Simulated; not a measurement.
# AgBr: how the gap follows the volume

AgBr in the cubic space group Fm3̄m; a = 5.786 Å. The volume was set and the cell shape and atoms relaxed; bands by the unnamed code with r²SCAN. The gap is that between the band edges, searched over the whole zone.

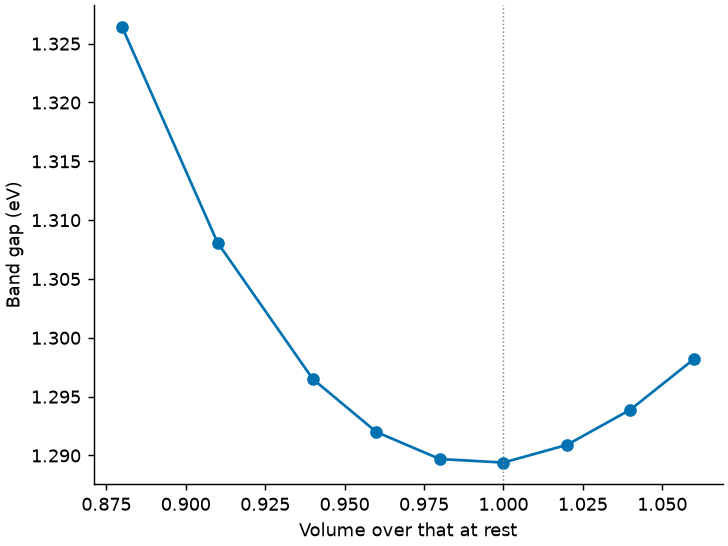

Around the cell at rest the gap widens as the crystal expands: dE_g/d(ln V) is 0.0 eV, or −1 meV/GPa. r²SCAN as a rule gives gaps that are too small; their change with strain is more reliable. The runs have no spin–orbit coupling.

Values given without a source come from calculations.

Wall times in the study that this comes from, which may hold more runs than are used here (unnamed code, r2SCAN, AgBr, 2 atoms, k-mesh 6×6×6, cutoff 500 eV), all on 4 threads of Arm Neoverse V1, shared host:

| run | dense mesh | runs | wall time |
| --- | --- | --- | --- |
| SCF | – | 10 | 0.92 to 1.6 s each |
| cell relaxation | – | 2 | 2 to 3.5 s each |
| SCF, dense-mesh levels and bands, from a saved state | 12×12×12 | 7 | 2.2 to 2.7 s each |
| SCF and states at listed k-points, from a saved state | – | 9 | 2 to 3.5 s each |
| SCF, dense-mesh levels and bands, from a saved state | 14×14×14 | 2 | 2.4 to 2.5 s each |

Each time is that of one step. Some steps read the files of earlier runs, which need not all be listed here.
